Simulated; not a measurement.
# What the image correction does: O_i in In₆TeO₁₂

An O interstitial, placed in a void with 6 neighbours (O_i) in In₆TeO₁₂ (R3̄), in a supercell of 57 atoms, by LDA. The same total energies are turned into formation energies twice: with the image charges screened by the host's static dielectric constant, and with the electronic dielectric constant.

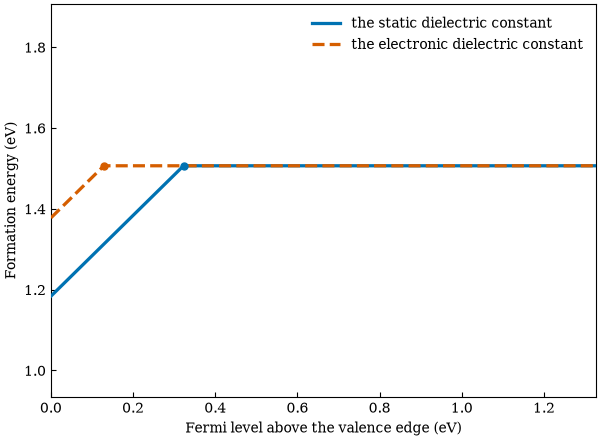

| charge state | static dielectric constant (eV) | the electronic dielectric constant (eV) | difference (eV) |
| --- | --- | --- | --- |
| +1 | 1.18 | 1.38 | 0.19 |
| 0 | 1.51 | 1.51 | 0.00 |
| −1 | 3.54 | 3.75 | 0.21 |

The ions were relaxed, so their share of the screening is missing; the state −1 shifts up by 0.21 eV, while the neutral one stays. ε(+1/0) moves from 0.32 to 0.13 eV above the valence edge. Energies are for the Fermi level at the valence edge, with pure elements as references. Charge state −2 is left out, since by one of the two corrections a carrier would sit in a band there.

Unless a measurement is named, the values are calculated.

Measured cost of this study's runs, whether or not they are used above, all on 4 threads of Arm Neoverse V2, shared host:

| run | level | formula | atoms | charge | k-mesh | cutoff | runs | wall time |
| --- | --- | --- | --- | --- | --- | --- | --- | --- |
| cell relaxation | LDA | In6TeO12 | 19 | 0 | 5×5×5 | 420 eV | 1 | 77 s |
| DFPT phonons | LDA | In6TeO12 | 19 | 0 | 4×4×4 | 420 eV | 1 | 19 min |
| relaxation of atoms | LDA | In18Te3O37 | 58 | -2 to 0 | 1×1×1 | 420 eV | 2 | 64 to 75 s each |
| relaxation of atoms | LDA, spin-polarised | In18Te3O37 | 58 | -2 to +1 | 1×1×1 | 420 eV | 4 | 76 s to 2.8 min each |
| relaxation of atoms | LDA | In6TeO12 | 57 | 0 | 1×1×1 | 420 eV | 1 | 29 s |
| SCF | LDA | In18Te3O37 | 58 | -2 to 0 | 1×1×1 | 420 eV | 2 | 8.2 to 9.8 s each |
| SCF and fields at the nuclei | LDA, spin-polarised | In18Te3O37 | 58 | -2 to +1 | 1×1×1 | 420 eV | 4 | 24 to 27 s each |
| SCF | LDA | In6TeO12 | 57 | 0 | 1×1×1 | 420 eV | 1 | 9.7 s |
| place-levels (post-processing) | LDA | In18Te3O37 | 58 | 0 | – | – | 1 | 0.4 s |
| place-levels (post-processing) (altered settings) | LDA | In18Te3O37 | 58 | 0 | – | – | 1 | 0.4 s |

Each time is that of one step. Some steps read the files of earlier runs, which need not all be listed here.
